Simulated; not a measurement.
# Pt on the Al site in AlP: how the atoms around it move

Pt on the Al site in AlP, a crystal with space group F4̄3m: charge state +1, in a supercell of 54 atoms whose total spin moment was set to 2 μB. The atoms were relaxed with r²SCAN.

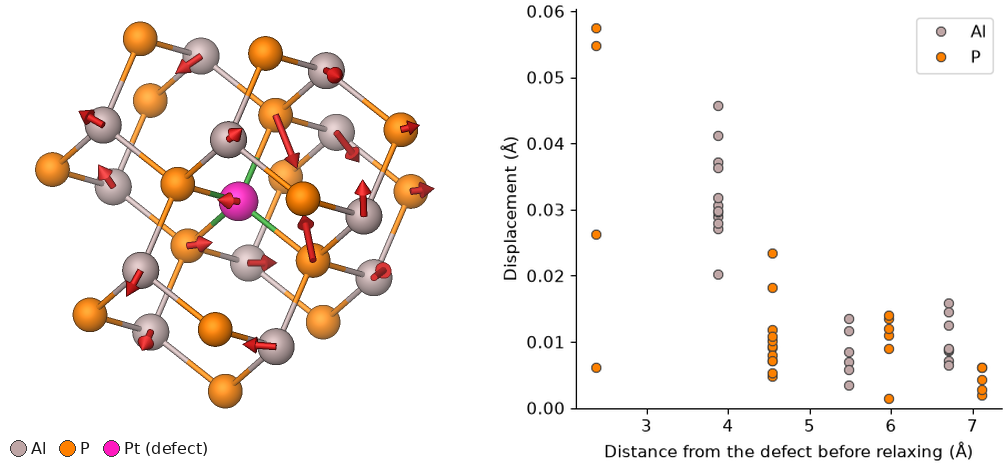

Left: the surroundings of the defect before relaxing, with arrows 26 times as long as the displacements. Right: how far each other atom moves.

The nearest neighbours of the Pt atom are four P. Their distance from it shrinks from 2.37 to 2.35 Å on average. The largest displacement of another atom is 0.06 Å; beyond 5.8 Å, half the shortest distance between a defect and its periodic image, no atom moves by more than 0.02 Å.

The run (relaxation of atoms, r2SCAN, spin-polarised, Al26P27Pt, 54 atoms, charge +1, k-mesh 2×2×2, cutoff 500 eV) took 19 min on 4 threads of Arm Neoverse V1, shared host.
